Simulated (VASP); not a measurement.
# Converging a slab model of the (1 1 0) face of Rb (space group 229), part 2 of 4

Wanted: the error that each setting leaves in the work function or ionisation potential of the (1 1 0) face of Rb (space group 229).

VASP 6.6.1, plane waves and PAW; the level of theory is named at each step.

So far, highest filled level below the vacuum (eV): step 2 (the base run) 2.27; step 3 (another mesh, mesh points along a 3, k-mesh 3×3×1) 2.34.

## (4) Another mesh, mesh points along a 6, k-mesh 6×6×1

Level of this step: PBEsol; plane waves and PAW (Rb_pv) (VASP).

Input file INCAR:

```
SYSTEM = Rb
PREC = Normal
ENCUT = 350
EDIFF = 1E-06
NELM = 120
ISMEAR = 0
SIGMA = 0.05
LREAL = .FALSE.
ALGO = Normal
GGA = PS
NBANDS = 20
LORBIT = 11
LWAVE = .FALSE.
LCHARG = .FALSE.
KPAR = 4
IDIPOL = 3
LDIPOL = .TRUE.
DIPOL = 0.5 0.5 0.5
LVHAR = .TRUE.
LVACPOTAV = .TRUE.
```

Input file POSCAR:

```
Rb
1.0
    4.8540723882      0.0000000000      0.0000000000
   -6.4720965176      4.5764633361      0.0000000000
    0.0000000000      0.0000000000     27.8900005257
Rb
4
Direct
    0.0000000000      0.0000000000      0.7131588440
    0.0000000000      0.5000000000      0.5710529480
    0.0000000000      0.0000000000      0.4289470520
    0.0000000000      0.5000000000      0.2868411560
```

Input file KPOINTS:

```
Automatic mesh
0
Gamma
6 6 1
0 0 0
```

Potentials, in the order of the species: Rb_pv (PBE family, release 64).

Run with:

```bash
mpirun -np 4 vasp_std
```

The program printed:

```text
[banner, memory and clock lines left out]
running    4 mpi-ranks, on    1 nodes
[...]
[... a notice as in an earlier step ...]

 LDA part: xc-table for (Slater+PW92), standard interpolation
 POSCAR, INCAR and KPOINTS ok, starting setup
[...]
entering main loop
       N       E                     dE             d eps       ncg     rms          rms(c)
DAV:   1     0.403481765894E+02    0.40348E+02   -0.88496E+03   736   0.692E+02
DAV:   2    -0.285718496512E+01   -0.43205E+02   -0.42108E+02   568   0.120E+02
DAV:   3    -0.383307583693E+01   -0.97589E+00   -0.95920E+00   672   0.148E+01
DAV:   4    -0.386720724520E+01   -0.34131E-01   -0.34076E-01   664   0.196E+00
[...]
DAV:  18    -0.374093347526E+01   -0.91296E-05   -0.15828E-06   428   0.246E-03    0.271E-04
DAV:  19    -0.374093448933E+01   -0.10141E-05   -0.13931E-07   392   0.746E-04    0.155E-04
DAV:  20    -0.374093477892E+01   -0.28959E-06   -0.56701E-08   348   0.410E-04
 [... a notice as in an earlier step ...]

   1 F= -.37409348E+01 E0= -.37387480E+01  d E =-.437358E-02
```

Run time: 29 s. Hardware: 4 MPI ranks of AMD EPYC 7R43, shared host; peak memory 1.3 GiB.

From OUTCAR (step 4):

```text
  Total       -0.4035746     -0.3681277      0.1056730      0.0501294      0.0000000      0.0000000
  in kB       -1.0436373     -0.9519723      0.2732687      0.1296339      0.0000000      0.0000000
  external PRESSURE =      -0.5741136 kB  Pullay stress =       0.0000000 kB

 POSITION                                       TOTAL-FORCE (eV/Angst)
 -----------------------------------------------------------------------------------
      0.00000      0.00000     19.89000         0.000000      0.000000      0.009481
     -3.23605      2.28823     15.92667         0.000000      0.000000     -0.001387
      0.00000      0.00000     11.96333         0.000000      0.000000      0.001387
     -3.23605      2.28823      8.00000         0.000000      0.000000     -0.009481
 -----------------------------------------------------------------------------------
    total drift:                               -0.000000      0.000000      0.000000

  FREE ENERGIE OF THE ION-ELECTRON SYSTEM (eV)
  ---------------------------------------------------
  free  energy   TOTEN  =        -3.7409347789 eV

  energy  without entropy=       -3.7365611952  energy(sigma->0) =       -3.73874799

[... 1 part as in an earlier step ...]

[... 2 further parts left out ...]
[key lines of the parts left out:]
E-fermi :  -1.5978
```

Against the base run its depth below the vacuum changes by +0.08 eV and the energy by +6.6 meV an atom.

## (5) Another mesh, mesh points along a 12, k-mesh 12×12×1

INCAR is that of step 4.

POSCAR is that of step 4.

Input file KPOINTS:

```
Automatic mesh
0
Gamma
12 12 1
0 0 0
```

Run with:

```bash
mpirun -np 4 vasp_std
```

The program printed:

```text
[... set-up lines as in an earlier step ...]
 entering main loop
       N       E                     dE             d eps       ncg     rms          rms(c)
DAV:   1     0.418812455394E+02    0.41881E+02   -0.89084E+03  2480   0.697E+02
DAV:   2    -0.269780221584E+01   -0.44579E+02   -0.43440E+02  1908   0.122E+02
DAV:   3    -0.385213680588E+01   -0.11543E+01   -0.11251E+01  2164   0.152E+01
DAV:   4    -0.389576216321E+01   -0.43625E-01   -0.43539E-01  2256   0.210E+00
[...]
DAV:  18    -0.376096027991E+01   -0.86183E-05   -0.13166E-06  1480   0.227E-03    0.304E-04
DAV:  19    -0.376096175173E+01   -0.14718E-05   -0.23012E-07  1476   0.800E-04    0.261E-04
DAV:  20    -0.376096208881E+01   -0.33708E-06   -0.51775E-08  1184   0.452E-04
 [... a notice as in an earlier step ...]

   1 F= -.37609621E+01 E0= -.37585348E+01  d E =-.485454E-02
```

It took 63 s on 4 MPI ranks; peak memory 1.8 GiB; 4.2 min of CPU time.

Parts of OUTCAR (step 5):

```text
  Total       -0.2508547     -0.3364980     -0.1160791     -0.1211179      0.0000000      0.0000000
  in kB       -0.6487062     -0.8701783     -0.3001788     -0.3132089      0.0000000      0.0000000
  external PRESSURE =      -0.6063544 kB  Pullay stress =       0.0000000 kB

 POSITION                                       TOTAL-FORCE (eV/Angst)
 -----------------------------------------------------------------------------------
      0.00000      0.00000     19.89000         0.000000      0.000000     -0.011282
     -3.23605      2.28823     15.92667         0.000000      0.000000      0.004940
      0.00000      0.00000     11.96333         0.000000      0.000000     -0.004940
     -3.23605      2.28823      8.00000         0.000000      0.000000      0.011282
 -----------------------------------------------------------------------------------
    total drift:                               -0.000000      0.000000      0.000000

  FREE ENERGIE OF THE ION-ELECTRON SYSTEM (eV)
  ---------------------------------------------------
  free  energy   TOTEN  =        -3.7609620888 eV

  energy  without entropy=       -3.7561075475  energy(sigma->0) =       -3.75853482

[... 1 part as in an earlier step ...]

[... 2 further parts left out ...]
[key lines of the parts left out:]
E-fermi :  -1.5791
```

Against the base run its depth below the vacuum changes by +0.03 eV and the energy by +1.6 meV an atom.

## (6) Comparing the runs

Times are for 4 MPI ranks of AMD EPYC 7R43, shared host. The series side by side:

| no. | mesh points along a | highest filled level below the vacuum (eV) | energy at zero smearing (eV) | time | memory (GiB) |
| --- | --- | --- | --- | --- | --- |
| 1 | 3 | 2.344 | -3.872 | 8.2 s | 0.57 |
| 2 | 6 | 2.351 | -3.739 | 29 s | 1.3 |
| 3 | 12 | 2.296 | -3.759 | 63 s | 1.8 |

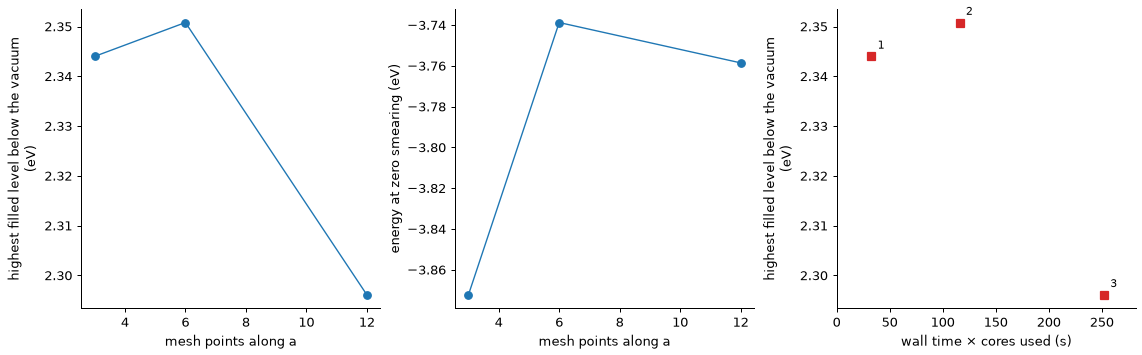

The series as plots; the last panel sets the first result against cost, with the runs numbered as in the table.

## (7) Another vacuum, vacuum width 5

Too little vacuum lets the faces of neighbouring images overlap, and too much only costs plane waves.

INCAR is that of step 5.

Input file POSCAR:

```
Rb
1.0
    4.8540723882      0.0000000000      0.0000000000
   -6.4720965176      4.5764633361      0.0000000000
    0.0000000000      0.0000000000     16.8900005424
Rb
4
Direct
    0.0000000000      0.0000000000      0.8519834269
    0.0000000000      0.5000000000      0.6173278090
    0.0000000000      0.0000000000      0.3826721910
    0.0000000000      0.5000000000      0.1480165731
```

Input file KPOINTS:

```
Automatic mesh
0
Gamma
9 9 1
0 0 0
```

Run with:

```bash
mpirun -np 4 vasp_std
```

The program printed:

```text
[... set-up lines as in an earlier step ...]
 entering main loop
       N       E                     dE             d eps       ncg     rms          rms(c)
DAV:   1     0.661480610826E+02    0.66148E+02   -0.88794E+03  1024   0.749E+02
DAV:   2    -0.251692757268E+01   -0.68665E+02   -0.66512E+02  1108   0.157E+02
DAV:   3    -0.397827228584E+01   -0.14613E+01   -0.14143E+01  1196   0.166E+01
DAV:   4    -0.401460386677E+01   -0.36332E-01   -0.36210E-01  1188   0.182E+00
DAV:   5    -0.401600336620E+01   -0.13995E-02   -0.13992E-02  1268   0.252E-01    0.318E+00
DAV:   6    -0.399996842401E+01    0.16035E-01   -0.99596E-02  1208   0.125E+00    0.191E+00
DAV:   7    -0.400016109934E+01   -0.19268E-03   -0.24388E-02  1124   0.698E-01    0.512E-01
DAV:   8    -0.400051807030E+01   -0.35697E-03   -0.41139E-03  1212   0.232E-01    0.772E-02
DAV:   9    -0.400064285069E+01   -0.12478E-03   -0.62123E-04  1104   0.119E-01    0.226E-02
DAV:  10    -0.400066279448E+01   -0.19944E-04   -0.55054E-05  1228   0.265E-02    0.116E-02
DAV:  11    -0.400067695522E+01   -0.14161E-04   -0.24882E-05  1116   0.258E-02    0.307E-03
DAV:  12    -0.400067724821E+01   -0.29299E-06   -0.25229E-06   932   0.695E-03
 -----------------------------------------------------------------------------
|                                                                             |
|           W    W    AA    RRRRR   N    N  II  N    N   GGGG   !!!           |
|           W    W   A  A   R    R  NN   N  II  NN   N  G    G  !!!           |
|           W    W  A    A  R    R  N N  N  II  N N  N  G       !!!           |
|           W WW W  AAAAAA  RRRRR   N  N N  II  N  N N  G  GGG   !            |
|           WW  WW  A    A  R   R   N   NN  II  N   NN  G    G                |
|           W    W  A    A  R    R  N    N  II  N    N   GGGG   !!!           |
|                                                                             |
|     The minimum charge density times volume of the cell along the axis      |
|     of the dipole correction is larger 1E-1, which could mean that your     |
|     workfunction is not accurate as there is no field free region in        |
|     your cell. Please consider either increasing the size of your cell      |
|     along the dipole correction (vacuum dimension) or perhaps               |
|     increasing the precision of your calculation.                           |
|                                                                             |
 -----------------------------------------------------------------------------

 [... a notice as in an earlier step ...]

   1 F= -.40006772E+01 E0= -.39986236E+01  d E =-.410735E-02
 -----------------------------------------------------------------------------
|                                                                             |
|           W    W    AA    RRRRR   N    N  II  N    N   GGGG   !!!           |
|           W    W   A  A   R    R  NN   N  II  NN   N  G    G  !!!           |
|           W    W  A    A  R    R  N N  N  II  N N  N  G       !!!           |
|           W WW W  AAAAAA  RRRRR   N  N N  II  N  N N  G  GGG   !            |
|           WW  WW  A    A  R   R   N   NN  II  N   NN  G    G                |
|           W    W  A    A  R    R  N    N  II  N    N   GGGG   !!!           |
|                                                                             |
|     The minimum charge density times volume of the cell along the axis      |
|     of the dipole correction is larger 1E-1, which could mean that your     |
|     workfunction is not accurate as there is no field free region in        |
|     your cell. Please consider either increasing the size of your cell      |
|     along the dipole correction (vacuum dimension) or perhaps               |
|     increasing the precision of your calculation.                           |
|                                                                             |
 -----------------------------------------------------------------------------

 [... a notice as in an earlier step ...]
```

Wall time 17 s (4 MPI ranks); peak memory 1 GiB.

Parts of OUTCAR (step 7):

```text
   ENCUT  =  350.0 eV  25.72 Ry    5.07 a.u.   7.40 12.09 25.76*2*pi/ulx,y,z

   NELECT =      28.0000    total number of electrons

 E-fermi :  -1.1412

 k-point     1 :       0.0000    0.0000    0.0000
  band No.  band energies     occupation
    ...
     11     -14.0605      2.00000
     12     -14.0605      2.00000
     13      -3.1380      2.00000
     14      -2.5614      2.00000
     15      -2.3948      2.00000
     16      -1.0958      0.19921
     17      -0.5948      0.00000
     18       0.9148      0.00000
     19       1.2004      0.00000
     20       1.4629      0.00000

  Total       -0.1174026     -0.1120781     -0.9015073      0.0075301      0.0000000      0.0000000
  in kB       -0.5013287     -0.4785919     -3.8495851      0.0321547      0.0000000      0.0000000
  external PRESSURE =      -1.6098352 kB  Pullay stress =       0.0000000 kB

 POSITION                                       TOTAL-FORCE (eV/Angst)
 -----------------------------------------------------------------------------------
      0.00000      0.00000     14.39000         0.000000      0.000000      0.076267
     -3.23605      2.28823     10.42667         0.000000      0.000000      0.006871
      0.00000      0.00000      6.46333         0.000000      0.000000     -0.006871
     -3.23605      2.28823      2.50000         0.000000      0.000000     -0.076267
 -----------------------------------------------------------------------------------
    total drift:                               -0.000000      0.000000      0.000000

  FREE ENERGIE OF THE ION-ELECTRON SYSTEM (eV)
  ---------------------------------------------------
  free  energy   TOTEN  =        -4.0006772482 eV

  energy  without entropy=       -3.9965698984  energy(sigma->0) =       -3.99862357

[... 4 parts as in an earlier step ...]

[... 13 further parts left out ...]
```

This step gave:

```yaml
electronic_cycles: 12
free_energy_toten: -4.001 eV
energy_at_zero_smearing: -3.999 eV
fermi_energy: -1.141 eV
```

Force by atom:

| atom | x (eV/Å) | y (eV/Å) | z (eV/Å) | size |
| --- | --- | --- | --- | --- |
| Rb1 | 0.0000 | 0.0000 | 0.0763 | 0.0763 |
| Rb2 | 0.0000 | 0.0000 | 0.0069 | 0.0069 |
| Rb3 | 0.0000 | 0.0000 | -0.0069 | 0.0069 |
| Rb4 | 0.0000 | 0.0000 | -0.0763 | 0.0763 |

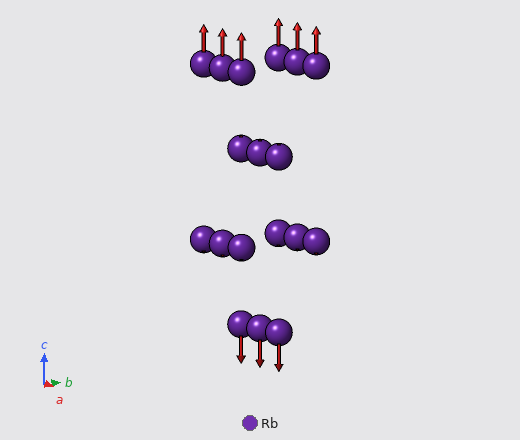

Force as arrows, the longest 0.0763 eV/Å. 2×1×1 cells are drawn. Some periodic images of atoms are drawn too.

The program found no flat vacuum in this gap and printed no vacuum level, so no level below the vacuum can be given.

## (8) Another vacuum, vacuum width 8

INCAR is that of step 7.

Input file POSCAR:

```
Rb
1.0
    4.8540723882      0.0000000000      0.0000000000
   -6.4720965176      4.5764633361      0.0000000000
    0.0000000000      0.0000000000     19.8900005424
Rb
4
Direct
    0.0000000000      0.0000000000      0.7988939220
    0.0000000000      0.5000000000      0.5996313073
    0.0000000000      0.0000000000      0.4003686927
    0.0000000000      0.5000000000      0.2011060780
```

KPOINTS is that of step 7.

Run with:

```bash
mpirun -np 4 vasp_std
```

The program printed:

```text
[... set-up lines as in an earlier step ...]
 entering main loop
       N       E                     dE             d eps       ncg     rms          rms(c)
DAV:   1     0.580692385005E+02    0.58069E+02   -0.88862E+03  1184   0.733E+02
DAV:   2    -0.224626679589E+01   -0.60316E+02   -0.58627E+02  1088   0.144E+02
DAV:   3    -0.384918337008E+01   -0.16029E+01   -0.15271E+01  1264   0.165E+01
DAV:   4    -0.389577386301E+01   -0.46590E-01   -0.46465E-01  1204   0.198E+00
[...]
DAV:  14    -0.378889537032E+01   -0.41347E-05   -0.96661E-06   984   0.723E-03    0.155E-03
DAV:  15    -0.378889678020E+01   -0.14099E-05   -0.27865E-06   872   0.376E-03    0.635E-04
DAV:  16    -0.378889699477E+01   -0.21458E-06   -0.43525E-07   940   0.140E-03
 [... a notice as in an earlier step ...]

 [... a notice as in an earlier step ...]

   1 F= -.37888970E+01 E0= -.37871616E+01  d E =-.347073E-02
 [... a notice as in an earlier step ...]

 [... a notice as in an earlier step ...]
```

The job ended after 26 s (4 MPI ranks; peak memory 1.2 GiB; 1.7 min of CPU time).

From OUTCAR (step 8):

```text
  Total       -0.2249640     -0.2925212     -0.3802150     -0.0955403      0.0000000      0.0000000
  in kB       -0.8157415     -1.0607104     -1.3786968     -0.3464384      0.0000000      0.0000000
  external PRESSURE =      -1.0850496 kB  Pullay stress =       0.0000000 kB

 POSITION                                       TOTAL-FORCE (eV/Angst)
 -----------------------------------------------------------------------------------
      0.00000      0.00000     15.89000         0.000000      0.000000      0.004092
     -3.23605      2.28823     11.92667         0.000000      0.000000      0.010278
      0.00000      0.00000      7.96333         0.000000      0.000000     -0.010278
     -3.23605      2.28823      4.00000         0.000000      0.000000     -0.004092
 -----------------------------------------------------------------------------------
    total drift:                               -0.000000      0.000000      0.000000

  FREE ENERGIE OF THE ION-ELECTRON SYSTEM (eV)
  ---------------------------------------------------
  free  energy   TOTEN  =        -3.7888969948 eV

  energy  without entropy=       -3.7854262623  energy(sigma->0) =       -3.78716163

[... 1 part as in an earlier step ...]

[... 2 further parts left out ...]
[key lines of the parts left out:]
E-fermi :  -1.2906
```

The program found no flat vacuum in this gap and printed no vacuum level, so no level below the vacuum can be given.

## (9) Another vacuum, vacuum width 24

INCAR is that of step 8.

Input file POSCAR:

```
Rb
1.0
    4.8540723882      0.0000000000      0.0000000000
   -6.4720965176      4.5764633361      0.0000000000
    0.0000000000      0.0000000000     35.8900005424
Rb
4
Direct
    0.0000000000      0.0000000000      0.6656450315
    0.0000000000      0.5000000000      0.5552150105
    0.0000000000      0.0000000000      0.4447849895
    0.0000000000      0.5000000000      0.3343549685
```

KPOINTS is that of step 8.

Run with:

```bash
mpirun -np 4 vasp_std
```

The program printed:

```text
[... set-up lines as in an earlier step ...]
 entering main loop
       N       E                     dE             d eps       ncg     rms          rms(c)
DAV:   1     0.348672920138E+02    0.34867E+02   -0.87884E+03  1488   0.670E+02
DAV:   2    -0.297633884188E+01   -0.37844E+02   -0.36783E+02  1112   0.108E+02
DAV:   3    -0.386017119348E+01   -0.88383E+00   -0.86475E+00  1292   0.144E+01
DAV:   4    -0.389410044056E+01   -0.33929E-01   -0.33814E-01  1304   0.192E+00
[...]
DAV:  19    -0.376675877995E+01   -0.23241E-05   -0.14928E-07   880   0.717E-04    0.180E-04
DAV:  20    -0.376676061764E+01   -0.18377E-05   -0.13636E-07   804   0.581E-04    0.120E-04
DAV:  21    -0.376676084222E+01   -0.22458E-06   -0.13060E-08   676   0.217E-04
   1 F= -.37667608E+01 E0= -.37651740E+01  d E =-.317372E-02
```

Run time: 60 s. Hardware: 4 MPI ranks; peak memory 1.9 GiB; 3.9 min of CPU time.

Parts of OUTCAR (step 9):

```text
  Total       -0.2474745     -0.3344985     -0.1395014     -0.1230705      0.0000000      0.0000000
  in kB       -0.4973148     -0.6721946     -0.2803363     -0.2473175      0.0000000      0.0000000
  external PRESSURE =      -0.4832819 kB  Pullay stress =       0.0000000 kB

 POSITION                                       TOTAL-FORCE (eV/Angst)
 -----------------------------------------------------------------------------------
      0.00000      0.00000     23.89000         0.000000      0.000000     -0.013462
     -3.23605      2.28823     19.92667         0.000000      0.000000      0.006358
      0.00000      0.00000     15.96333         0.000000      0.000000     -0.006358
     -3.23605      2.28823     12.00000         0.000000      0.000000      0.013462
 -----------------------------------------------------------------------------------
    total drift:                               -0.000000      0.000000      0.000000

  FREE ENERGIE OF THE ION-ELECTRON SYSTEM (eV)
  ---------------------------------------------------
  free  energy   TOTEN  =        -3.7667608422 eV

  energy  without entropy=       -3.7635871191  energy(sigma->0) =       -3.76517398

[... 1 part as in an earlier step ...]

[... 2 further parts left out ...]
[key lines of the parts left out:]
E-fermi :  -1.7190
```

Against the base run its depth below the vacuum changes by +0.01 eV and the energy by -0.0 meV an atom.

## (10) The series together

Times are for 4 MPI ranks of AMD EPYC 7R43, shared host. The series side by side:

| no. | vacuum width | electronic cycles | free energy (TOTEN) (eV) | pressure (GPa) | eigenvalues first band | time | memory (GiB) |
| --- | --- | --- | --- | --- | --- | --- | --- |
| 1 | 5 | 12 | -4.001 | -0.1610 | 4 | 17 s | 1.0 |
| 2 | 8 | 16 | -3.789 | -0.1085 | 5 | 26 s | 1.2 |
| 3 | 24 | 21 | -3.767 | -0.04833 | 5 | 60 s | 1.9 |

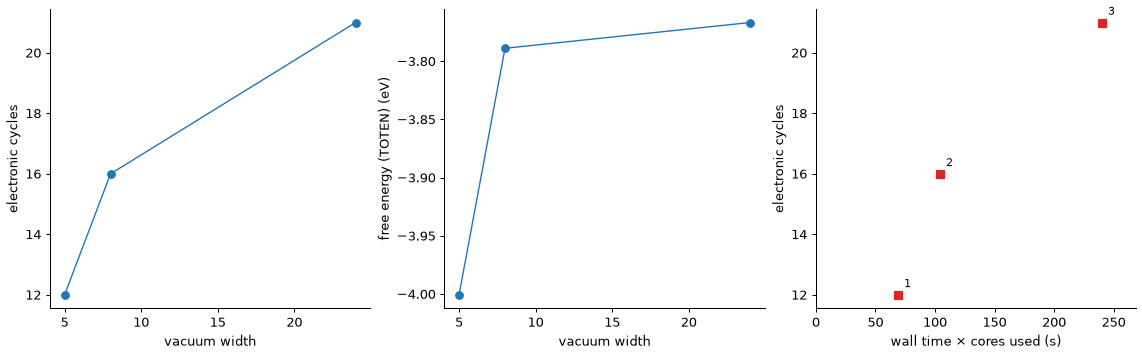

The series as plots; the last panel sets the first result against cost, with the runs numbered as in the table.

[end of part 2 of 4]

[Lines on the potential files, build, host, timing and source positions are cut from VASP's logs without a mark.]

[Logs are printed without paths, hosts, clocks, repeated set-up lines and the standing remarks that a program may print on its own settings, such as how far it seeks lower states.]

[Hosts, paths, dates, database ids (printed as entryN), source tags and the programs' standing remarks are cut or masked in the printed files.]

[Runs that stopped without an error message from VASP are left out.]

[In band tables of VASP the shares of atoms and orbitals are scaled to a sum of 1 inside the atoms' spheres.]
